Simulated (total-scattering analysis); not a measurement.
# Structure factor of glassy 75SiO₂–16K₂O–9TiO₂ (mol %)

The sample is glassy 75SiO₂–16K₂O–9TiO₂ (mol %) at 300 K, 600 atoms in a periodic box. The method: classical molecular dynamics, Morse and Coulomb pair potential with partial charges (Pedone, Malavasi, Menziani, Cormack and Segre, J. Phys. Chem. B 110, 11780 (2006)). The density is 2.43 g/cm³. All curves are averages over 8.0 ps. How it was made: 600 atoms placed at random at 2.37 g/cm³, melted at 4000 K for 8 ps, cooled at 200 K/ps. So fast a quench leaves no time for crystals.

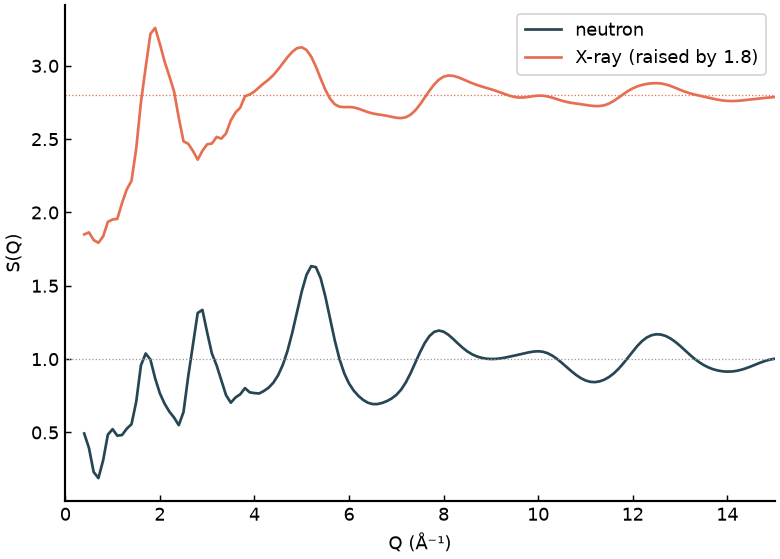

The X-ray curve is highest at Q = 1.87 Å⁻¹ (S ≈ 1.5), the neutron curve at 5.24 Å⁻¹ (S ≈ 1.6). The two differ because they weigh the pairs of atoms differently: Ti–O counts for 5 % with X-rays (at Q = 0, by the numbers of electrons) and −3 % with neutrons, O–O for 20 % and 53 %. The first clear peak of the X-ray curve, at 1.87 Å⁻¹, stands for a repeat length of 2π/Q = 3.36 Å.

Values given without a source come from calculations.

Measured cost: 47 s on 1 thread of AMD EPYC 9R45 (Zen 5), shared host (LAMMPS, dynamics of 20894 steps in all, K32Ti9Si75O184, 600 atoms).
